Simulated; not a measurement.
# LiPb: phonon dispersion

LiPb, cubic, space group Pm3̄m (No. 221); a = 3.514 Å. The plot shows phonons computed with PBEsol by density-functional perturbation theory on 4 × 4 × 4 wavevectors (a plane-wave cutoff of 1007 eV and 12 × 12 × 12 k-points), at the computed lattice constants. Acoustic and optical branches have colours of their own. The density of states is smoothed a little.

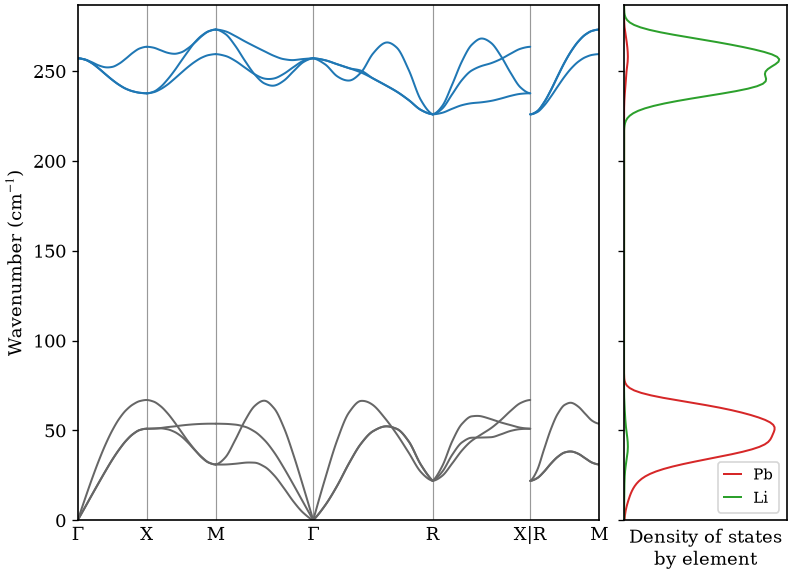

**How many atoms does the primitive cell hold, judging by the number of branches?** Two: there are 6 branches, three for each atom.

**What is the highest frequency on the path, in cm⁻¹ and in THz?** 273 cm⁻¹, which is 8.19 THz.

**Which of the acoustic branches coincide along a line from Γ?** Along Γ–X, for example, the two lowest branches coincide: they are the transverse acoustic pair, which reaches 50.9 cm⁻¹ at X.

**What is the widest gap in the spectrum on these lines?** It runs from 66.9 to 226 cm⁻¹, with three branches below it.

Under the gap Pb carries nearly 100 % of the kinetic energy, over it Li carries nearly 100 %.

The run (DFPT phonons, PBEsol, LiPb, 2 atoms, k-mesh 12×12×12, cutoff 1006.8 eV, q-mesh 4×4×4) took 6.6 min on 4 threads of Arm Neoverse V2, shared host.
